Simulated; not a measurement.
# CH₂Li (doublet): RPA-PBE over a scan of the distance C1–H3, 6-31G

Aim: run CH₂Li (doublet) with these functionals over a scan of the distance C1–H3, and hold them against the top wave-function level at the same points.

Program: an electronic-structure code, Gaussian basis. Level of theory: 6-31G, all electrons in the functionals, frozen cores in the correlation of double hybrids and RPA. These are calculated values, not measurements.

Plan: RPA-PBE, at 0.885 Å; 0.991 Å; 1.100 Å; 1.226 Å; 1.323 Å; 1.555 Å; 1.733 Å; 2.063 Å; 2.447 Å; 2.931 Å; 3.731 Å.

40 further runs of the same task are left out: 22 for a known fault of the program, 17 that didn't finish, 1 set aside as unsound or not needed.

**1. What is computed**

The geometry derives from a PBE0/def2-TZVP stationary point (not a proven minimum). One bond is set to the value named and the two fragments are kept rigid.

4 atoms, charge 0, spin multiplicity 2.

Atoms are counted from 1 here; the program's logs count them from 0.

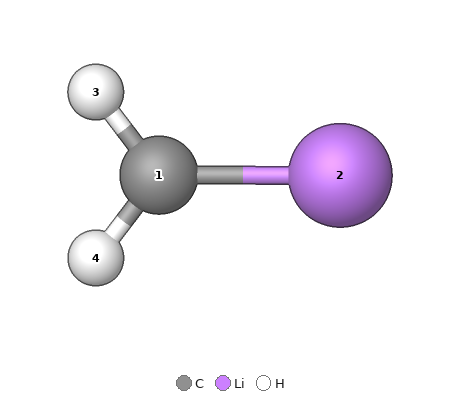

The geometry (carbon grey, lithium purple, hydrogen white); atoms are numbered from 1 in the order of the file.

No dispersion term is added.

The geometry shown and the zero of energy belong to the point 1.100 Å. The yardstick, FCI, and other wave-function levels (R restricted, U unrestricted, valence and pair active spaces) come from earlier runs.

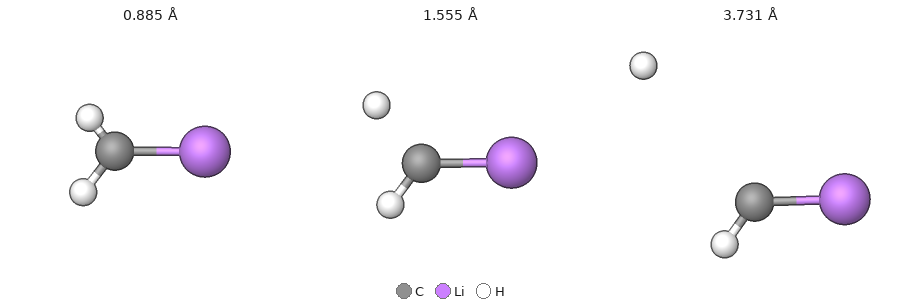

Three points of the scan; sticks are drawn by distance.

**2. RPA-PBE, 0.885 Å**

in.yaml

```yaml
crystal:
  periodic: [false, false, false]
  atoms:
    - {symbol: C, position_ang: [0.000000, 0.008232, 0.574259]}
    - {symbol: Li, position_ang: [0.000000, 0.008232, -1.334756]}
    - {symbol: H, position_ang: [0.000000, 0.713155, 1.109336]}
    - {symbol: H, position_ang: [0.000000, -0.867928, 1.239314]}
basis:
  gaussian: {orbitals: 6-31G}
magnetization: {spin_polarized: true, initial_magnetization: 1}
hamiltonian: {xc: {name: PBE}}
correlation: {method: rpa, electrons: outside_noble_gas}
```

Command:

```
$ dft run in.yaml --threads 1 --pin off --events-out ev --progress --plain --max-ram 2393MiB
```

Standard output:

```text
Functional definition: PBE
  name "PBE"
  cite "Perdew, Burke & Ernzerhof, Phys. Rev. Lett. 77, 3865 (1996) doi:10.1103/PhysRevLett.77.3865"
  parent pbe
  parameter kappa = 0.804
  parameter beta = 0.06672455060314922
  exchange = pbe_x(kappa = kappa, mu = beta*pi^2/3)
  correlation = pbe_c(beta = beta)
317 factors; integrals over basis functions are off by at most 2.7e-4 eV
mean field evaluation 1: about -1260.7451 eV, gradient 3.4e1 eV
mean field evaluation 2: about -1260.7373 eV, gradient 3.4e1 eV
mean field evaluation 4: about -1266.4991 eV, gradient 1.2e1 eV
mean field evaluation 8: about -1267.6949 eV, gradient 3.4e-2 eV
mean field evaluation 16: about -1267.6949 eV, gradient 4.7e-6 eV
mean field evaluation 32: about -1266.5568 eV, gradient 3.6e0 eV
mean field evaluation 64: about -1238.4868 eV, gradient 1.4e1 eV
mean field -1267.69494566 eV, -46.5869299785 hartree, gradient 4.7e-6 eV, S^2 0.752253; 3 other end points of the search recorded, 0 dependent functions left out
2 core orbitals not correlated: weight in the atoms' cores, before any rotation towards them, 1.000 or more for the frozen orbitals, at most 0.000 for the correlated occupied ones
reference -1260.80984716 eV, -46.3339072754 hartree; 4, 3 occupied and 16, 17 virtual orbitals, 317 factors
Total energy: -1264.82819671 eV, -46.4815788978 hartree
```

Run time: 1.7 s. Hardware: 1 thread of Arm Neoverse V1, shared host.

From the report: ⟨S²⟩ of the determinant 0.752 (pure doublet: 0.75).

**3. RPA-PBE, 0.991 Å**

in.yaml

```yaml
crystal:
  periodic: [false, false, false]
  atoms:
    - {symbol: C, position_ang: [0.000000, 0.004173, 0.571178]}
    - {symbol: Li, position_ang: [0.000000, 0.004173, -1.337837]}
    - {symbol: H, position_ang: [0.000000, 0.793528, 1.170343]}
    - {symbol: H, position_ang: [0.000000, -0.871987, 1.236233]}
basis:
  gaussian: {orbitals: 6-31G}
magnetization: {spin_polarized: true, initial_magnetization: 1}
hamiltonian: {xc: {name: PBE}}
correlation: {method: rpa, electrons: outside_noble_gas}
```

Launched as before.

Standard output, cut to the lines that bear on the results:

```text
Functional definition: PBE
  name "PBE"
  cite "Perdew, Burke & Ernzerhof, Phys. Rev. Lett. 77, 3865 (1996) doi:10.1103/PhysRevLett.77.3865"
  parent pbe
[...]
317 factors; integrals over basis functions are off by at most 2.7e-4 eV
[...]
mean field -1268.69205722 eV, -46.6235731524 hartree, gradient 4.8e-6 eV, S^2 0.752217; 3 other end points of the search recorded, 0 dependent functions left out
2 core orbitals not correlated: weight in the atoms' cores, before any rotation towards them, 1.000 or more for the frozen orbitals, at most 0.000 for the correlated occupied ones
reference -1261.74632422 eV, -46.3683221728 hartree; 4, 3 occupied and 16, 17 virtual orbitals, 317 factors
Total energy: -1265.85216510 eV, -46.5192090420 hartree
```

It took 1.8 s on 1 thread of Arm Neoverse V1, shared host.

From the report: ⟨S²⟩ of the determinant 0.752 (pure doublet: 0.75).

**4. RPA-PBE, 1.100 Å**

in.yaml

```yaml
crystal:
  periodic: [false, false, false]
  atoms:
    - {symbol: C, position_ang: [0.000000, 0.000000, 0.568010]}
    - {symbol: Li, position_ang: [0.000000, 0.000000, -1.341005]}
    - {symbol: H, position_ang: [0.000000, 0.876160, 1.233065]}
    - {symbol: H, position_ang: [0.000000, -0.876160, 1.233065]}
basis:
  gaussian: {orbitals: 6-31G}
magnetization: {spin_polarized: true, initial_magnetization: 1}
hamiltonian: {xc: {name: PBE}}
correlation: {method: rpa, electrons: outside_noble_gas}
```

Launched as before.

Standard output, cut to the lines that bear on the results:

```text
Functional definition: PBE
  name "PBE"
  cite "Perdew, Burke & Ernzerhof, Phys. Rev. Lett. 77, 3865 (1996) doi:10.1103/PhysRevLett.77.3865"
  parent pbe
[...]
317 factors; integrals over basis functions are off by at most 2.7e-4 eV
[...]
mean field -1268.98569088 eV, -46.6343639904 hartree, gradient 1.8e-6 eV, S^2 0.752260; 3 other end points of the search recorded, 0 dependent functions left out
2 core orbitals not correlated: weight in the atoms' cores, before any rotation towards them, 1.000 or more for the frozen orbitals, at most 0.000 for the correlated occupied ones
reference -1261.96615698 eV, -46.3764008776 hartree; 4, 3 occupied and 16, 17 virtual orbitals, 317 factors
Total energy: -1266.16364231 eV, -46.5306556185 hartree
```

Wall time 1.8 s (1 thread of Arm Neoverse V1, shared host).

From the report: ⟨S²⟩ of the determinant 0.752 (pure doublet: 0.75).

**5. RPA-PBE, 1.226 Å**

in.yaml

```yaml
crystal:
  periodic: [false, false, false]
  atoms:
    - {symbol: C, position_ang: [0.000000, -0.004825, 0.564348]}
    - {symbol: Li, position_ang: [0.000000, -0.004825, -1.344667]}
    - {symbol: H, position_ang: [0.000000, 0.971713, 1.305596]}
    - {symbol: H, position_ang: [0.000000, -0.880985, 1.229403]}
basis:
  gaussian: {orbitals: 6-31G}
magnetization: {spin_polarized: true, initial_magnetization: 1}
hamiltonian: {xc: {name: PBE}}
correlation: {method: rpa, electrons: outside_noble_gas}
```

The command is unchanged.

Standard output, cut to the lines that bear on the results:

```text
Functional definition: PBE
  name "PBE"
  cite "Perdew, Burke & Ernzerhof, Phys. Rev. Lett. 77, 3865 (1996) doi:10.1103/PhysRevLett.77.3865"
  parent pbe
[...]
317 factors; integrals over basis functions are off by at most 2.8e-4 eV
[...]
mean field -1268.84095808 eV, -46.6290451580 hartree, gradient 5.3e-6 eV, S^2 0.752459; 3 other end points of the search recorded, 0 dependent functions left out
2 core orbitals not correlated: weight in the atoms' cores, before any rotation towards them, 1.000 or more for the frozen orbitals, at most 0.000 for the correlated occupied ones
reference -1261.72895459 eV, -46.3676838505 hartree; 4, 3 occupied and 16, 17 virtual orbitals, 317 factors
Total energy: -1266.03689895 eV, -46.5259978858 hartree
```

Run time: 1.9 s. Hardware: 1 thread of Arm Neoverse V1, shared host.

From the report: ⟨S²⟩ of the determinant 0.752 (pure doublet: 0.75).

From 1.100 Å: +2.9 kcal/mol.

**6. RPA-PBE, 1.323 Å**

in.yaml

```yaml
crystal:
  periodic: [false, false, false]
  atoms:
    - {symbol: C, position_ang: [0.000000, -0.008539, 0.561528]}
    - {symbol: Li, position_ang: [0.000000, -0.008539, -1.347487]}
    - {symbol: H, position_ang: [0.000000, 1.045262, 1.361423]}
    - {symbol: H, position_ang: [0.000000, -0.884699, 1.226583]}
basis:
  gaussian: {orbitals: 6-31G}
magnetization: {spin_polarized: true, initial_magnetization: 1}
hamiltonian: {xc: {name: PBE}}
correlation: {method: rpa, electrons: outside_noble_gas}
```

Same command.

Standard output, cut to the lines that bear on the results:

```text
Functional definition: PBE
  name "PBE"
  cite "Perdew, Burke & Ernzerhof, Phys. Rev. Lett. 77, 3865 (1996) doi:10.1103/PhysRevLett.77.3865"
  parent pbe
[...]
317 factors; integrals over basis functions are off by at most 2.8e-4 eV
[...]
mean field -1268.55147486 eV, -46.6184068462 hartree, gradient 7.5e-6 eV, S^2 0.752782; 3 other end points of the search recorded, 0 dependent functions left out
2 core orbitals not correlated: weight in the atoms' cores, before any rotation towards them, 1.000 or more for the frozen orbitals, at most 0.000 for the correlated occupied ones
reference -1261.36630154 eV, -46.3543565968 hartree; 4, 3 occupied and 16, 17 virtual orbitals, 317 factors
Total energy: -1265.76424957 eV, -46.5159782060 hartree
```

It took 1.8 s on 1 thread of Arm Neoverse V1, shared host.

From the report: ⟨S²⟩ of the determinant 0.753 (pure doublet: 0.75).

From 1.100 Å: +9.2 kcal/mol.

**7. RPA-PBE, 1.555 Å**

in.yaml

```yaml
crystal:
  periodic: [false, false, false]
  atoms:
    - {symbol: C, position_ang: [0.000000, -0.017423, 0.554785]}
    - {symbol: Li, position_ang: [0.000000, -0.017423, -1.354230]}
    - {symbol: H, position_ang: [0.000000, 1.221172, 1.494949]}
    - {symbol: H, position_ang: [0.000000, -0.893583, 1.219840]}
basis:
  gaussian: {orbitals: 6-31G}
magnetization: {spin_polarized: true, initial_magnetization: 1}
hamiltonian: {xc: {name: PBE}}
correlation: {method: rpa, electrons: outside_noble_gas}
```

Launched as before.

Standard output, cut to the lines that bear on the results:

```text
Functional definition: PBE
  name "PBE"
  cite "Perdew, Burke & Ernzerhof, Phys. Rev. Lett. 77, 3865 (1996) doi:10.1103/PhysRevLett.77.3865"
  parent pbe
[...]
317 factors; integrals over basis functions are off by at most 2.7e-4 eV
[...]
mean field -1267.64484161 eV, -46.5850886886 hartree, gradient 3.0e-6 eV, S^2 0.754845; 4 other end points of the search recorded, 0 dependent functions left out
2 core orbitals not correlated: weight in the atoms' cores, before any rotation towards them, 1.000 or more for the frozen orbitals, at most 0.000 for the correlated occupied ones
reference -1260.28471837 eV, -46.3146091486 hartree; 4, 3 occupied and 16, 17 virtual orbitals, 317 factors
Total energy: -1264.91852030 eV, -46.4848982286 hartree
```

Run time: 2.2 s. Hardware: 1 thread of Arm Neoverse V1, shared host.

From the report: ⟨S²⟩ of the determinant 0.755 (pure doublet: 0.75).

From 1.100 Å: +28.7 kcal/mol.

**8. RPA-PBE, 1.733 Å**

in.yaml

```yaml
crystal:
  periodic: [false, false, false]
  atoms:
    - {symbol: C, position_ang: [0.000000, -0.024238, 0.549612]}
    - {symbol: Li, position_ang: [0.000000, -0.024238, -1.359403]}
    - {symbol: H, position_ang: [0.000000, 1.356138, 1.597396]}
    - {symbol: H, position_ang: [0.000000, -0.900398, 1.214667]}
basis:
  gaussian: {orbitals: 6-31G}
magnetization: {spin_polarized: true, initial_magnetization: 1}
hamiltonian: {xc: {name: PBE}}
correlation: {method: rpa, electrons: outside_noble_gas}
```

The command is unchanged.

Standard output, cut to the lines that bear on the results:

```text
Functional definition: PBE
  name "PBE"
  cite "Perdew, Burke & Ernzerhof, Phys. Rev. Lett. 77, 3865 (1996) doi:10.1103/PhysRevLett.77.3865"
  parent pbe
[...]
317 factors; integrals over basis functions are off by at most 2.7e-4 eV
[...]
mean field -1266.93818131 eV, -46.5591194016 hartree, gradient 4.8e-6 eV, S^2 0.759970; 3 other end points of the search recorded, 0 dependent functions left out
2 core orbitals not correlated: weight in the atoms' cores, before any rotation towards them, 1.000 or more for the frozen orbitals, at most 0.000 for the correlated occupied ones
reference -1259.44875226 eV, -46.2838879605 hartree; 4, 3 occupied and 16, 17 virtual orbitals, 317 factors
Total energy: -1264.27660312 eV, -46.4613082072 hartree
```

Run time: 1.9 s. Hardware: 1 thread of Arm Neoverse V1, shared host.

From the report: ⟨S²⟩ of the determinant 0.760 (pure doublet: 0.75).

From 1.100 Å: +43.5 kcal/mol.

**9. RPA-PBE, 2.063 Å**

in.yaml

```yaml
crystal:
  periodic: [false, false, false]
  atoms:
    - {symbol: C, position_ang: [0.000000, -0.036874, 0.540021]}
    - {symbol: Li, position_ang: [0.000000, -0.036874, -1.368994]}
    - {symbol: H, position_ang: [0.000000, 1.606355, 1.787325]}
    - {symbol: H, position_ang: [0.000000, -0.913034, 1.205076]}
basis:
  gaussian: {orbitals: 6-31G}
magnetization: {spin_polarized: true, initial_magnetization: 1}
hamiltonian: {xc: {name: PBE}}
correlation: {method: rpa, electrons: outside_noble_gas}
```

Same command.

Standard output, cut to the lines that bear on the results:

```text
Functional definition: PBE
  name "PBE"
  cite "Perdew, Burke & Ernzerhof, Phys. Rev. Lett. 77, 3865 (1996) doi:10.1103/PhysRevLett.77.3865"
  parent pbe
[...]
317 factors; integrals over basis functions are off by at most 2.8e-4 eV
[...]
mean field -1265.83043928 eV, -46.5184106330 hartree, gradient 4.3e-6 eV, S^2 0.844707; 5 other end points of the search recorded, 0 dependent functions left out
2 core orbitals not correlated: weight in the atoms' cores, before any rotation towards them, 1.000 or more for the frozen orbitals, at most 0.000 for the correlated occupied ones
reference -1258.26915322 eV, -46.2405384952 hartree; 4, 3 occupied and 16, 17 virtual orbitals, 317 factors
Total energy: -1263.29051102 eV, -46.4250699908 hartree
```

Wall time 2.1 s (1 thread of Arm Neoverse V1, shared host).

From the report: ⟨S²⟩ of the determinant 0.845 (pure doublet: 0.75).

From 1.100 Å: +66.3 kcal/mol.

**10. RPA-PBE, 2.447 Å**

in.yaml

```yaml
crystal:
  periodic: [false, false, false]
  atoms:
    - {symbol: C, position_ang: [0.000000, -0.051577, 0.528860]}
    - {symbol: Li, position_ang: [0.000000, -0.051577, -1.380155]}
    - {symbol: H, position_ang: [0.000000, 1.897517, 2.008333]}
    - {symbol: H, position_ang: [0.000000, -0.927737, 1.193915]}
basis:
  gaussian: {orbitals: 6-31G}
magnetization: {spin_polarized: true, initial_magnetization: 1}
hamiltonian: {xc: {name: PBE}}
correlation: {method: rpa, electrons: outside_noble_gas}
```

The command is unchanged.

Standard output, cut to the lines that bear on the results:

```text
Functional definition: PBE
  name "PBE"
  cite "Perdew, Burke & Ernzerhof, Phys. Rev. Lett. 77, 3865 (1996) doi:10.1103/PhysRevLett.77.3865"
  parent pbe
[...]
317 factors; integrals over basis functions are off by at most 2.8e-4 eV
[...]
mean field -1265.08402918 eV, -46.4909805678 hartree, gradient 4.0e-6 eV, S^2 1.325221; 8 other end points of the search recorded, 0 dependent functions left out
2 core orbitals not correlated: weight in the atoms' cores, before any rotation towards them, 1.000 or more for the frozen orbitals, at most 0.000 for the correlated occupied ones
reference -1258.38888981 eV, -46.2449387338 hartree; 4, 3 occupied and 16, 17 virtual orbitals, 317 factors
Total energy: -1262.58139412 eV, -46.3990104255 hartree
```

Wall time 4.7 s (1 thread of Arm Neoverse V1, shared host).

From the report: ⟨S²⟩ of the determinant 1.325 (pure doublet: 0.75). The determinant is far from a pure spin state, so its energy mixes those of several spin states (harmless only where they are near-degenerate, as at dissociation).

From 1.100 Å: +82.6 kcal/mol.

**11. RPA-PBE, 2.931 Å**

in.yaml

```yaml
crystal:
  periodic: [false, false, false]
  atoms:
    - {symbol: C, position_ang: [0.000000, -0.070110, 0.514793]}
    - {symbol: Li, position_ang: [0.000000, -0.070110, -1.394222]}
    - {symbol: H, position_ang: [0.000000, 2.264502, 2.286896]}
    - {symbol: H, position_ang: [0.000000, -0.946270, 1.179848]}
basis:
  gaussian: {orbitals: 6-31G}
magnetization: {spin_polarized: true, initial_magnetization: 1}
hamiltonian: {xc: {name: PBE}}
correlation: {method: rpa, electrons: outside_noble_gas}
```

Launched as before.

Standard output, cut to the lines that bear on the results:

```text
Functional definition: PBE
  name "PBE"
  cite "Perdew, Burke & Ernzerhof, Phys. Rev. Lett. 77, 3865 (1996) doi:10.1103/PhysRevLett.77.3865"
  parent pbe
[...]
317 factors; integrals over basis functions are off by at most 2.8e-4 eV
[...]
mean field -1264.75480631 eV, -46.4788818502 hartree, gradient 2.2e-6 eV, S^2 1.638648; 9 other end points of the search recorded, 0 dependent functions left out
2 core orbitals not correlated: weight in the atoms' cores, before any rotation towards them, 1.000 or more for the frozen orbitals, at most 0.000 for the correlated occupied ones
reference -1258.66648424 eV, -46.2551401411 hartree; 4, 3 occupied and 16, 17 virtual orbitals, 317 factors
Total energy: -1262.35486869 eV, -46.3906857697 hartree
```

Run time: 5 s. Hardware: 1 thread of Arm Neoverse V1, shared host.

From the report: ⟨S²⟩ of the determinant 1.639 (pure doublet: 0.75). The determinant is far from a pure spin state, so its energy mixes those of several spin states (harmless only where they are near-degenerate, as at dissociation).

From 1.100 Å: +87.8 kcal/mol.

**12. RPA-PBE, 3.731 Å**

in.yaml

```yaml
crystal:
  periodic: [false, false, false]
  atoms:
    - {symbol: C, position_ang: [0.000000, -0.100742, 0.491542]}
    - {symbol: Li, position_ang: [0.000000, -0.100742, -1.417473]}
    - {symbol: H, position_ang: [0.000000, 2.871090, 2.747330]}
    - {symbol: H, position_ang: [0.000000, -0.976902, 1.156597]}
basis:
  gaussian: {orbitals: 6-31G}
magnetization: {spin_polarized: true, initial_magnetization: 1}
hamiltonian: {xc: {name: PBE}}
correlation: {method: rpa, electrons: outside_noble_gas}
```

Launched as before.

Standard output, cut to the lines that bear on the results:

```text
Functional definition: PBE
  name "PBE"
  cite "Perdew, Burke & Ernzerhof, Phys. Rev. Lett. 77, 3865 (1996) doi:10.1103/PhysRevLett.77.3865"
  parent pbe
[...]
318 factors; integrals over basis functions are off by at most 2.8e-4 eV
[...]
mean field -1264.64513908 eV, -46.4748516539 hartree, gradient 1.9e-6 eV, S^2 1.747327; 5 other end points of the search recorded, 0 dependent functions left out
2 core orbitals not correlated: weight in the atoms' cores, before any rotation towards them, 1.000 or more for the frozen orbitals, at most 0.000 for the correlated occupied ones
reference -1258.76920449 eV, -46.2589150406 hartree; 4, 3 occupied and 16, 17 virtual orbitals, 318 factors
Total energy: -1262.33352281 eV, -46.3899013230 hartree
```

It took 3.9 s on 1 thread of Arm Neoverse V1, shared host.

From the report: ⟨S²⟩ of the determinant 1.747 (pure doublet: 0.75). The determinant is far from a pure spin state, so its energy mixes those of several spin states (harmless only where they are near-degenerate, as at dissociation).

From 1.100 Å: +88.3 kcal/mol.

**13. The comparison**

The yardstick is full CI for this spin, exact in this basis with these frozen cores. It comes from earlier runs at the same points. Energies in kcal/mol, counted from 1.100 Å; blanks weren't run or aren't comparable.

| level | 0.885 Å | 0.991 Å | 1.100 Å | 1.226 Å | 1.323 Å | 1.555 Å | 1.733 Å | 2.063 Å | 2.447 Å | 2.931 Å | 3.731 Å |
| --- | --- | --- | --- | --- | --- | --- | --- | --- | --- | --- | --- |
| FCI | 29.9 | 6.7 | 0.0 | 3.3 | 9.9 | 29.6 | 44.2 | 65.2 | 79.2 | 85.9 | 88.1 |
| RPA-PBE | 30.8 | 7.2 | 0.0 | 2.9 | 9.2 | 28.7 | 43.5 | 66.3 | 82.6 | 87.8 | 88.3 |

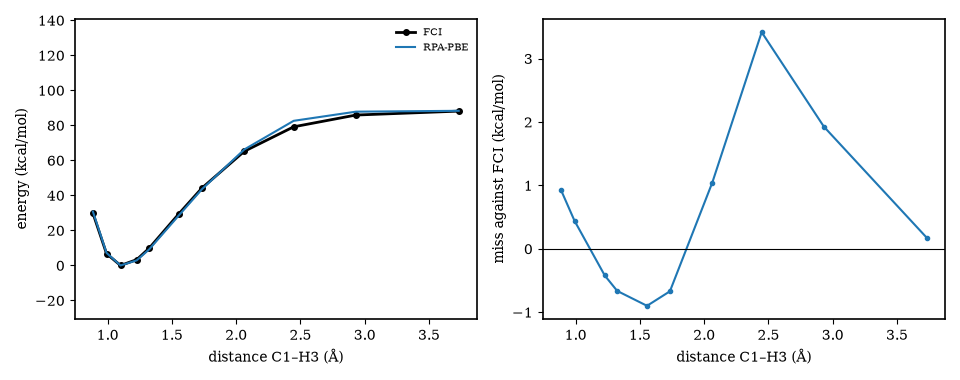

Left: the curves (the axis may cut off levels that run far away). Right: misses against FCI, in the same colours.

Largest miss and mean time a point (FCI took 30 s a point; shared hosts):

| level | largest miss (kcal/mol) | where | time a point |
| --- | --- | --- | --- |
| RPA-PBE | +3.4 | 2.447 Å | 2.6 s |

**14. Results**

| quantity | value |
| --- | --- |
| span of the FCI curve | 88.1 kcal/mol |
| largest miss, RPA-PBE | +3.4 kcal/mol (2.447 Å) |

**Reading.** RPA-PBE strays by up to 3.4 kcal/mol, at 2.447 Å. RPA-PBE clearly breaks the spin symmetry at some points (⟨S²⟩ up to 1.00 above the pure value), so energy there is bought with a mixed spin. Functionals and the yardstick converge differently with the basis, so part of each miss in 6-31G is the basis.
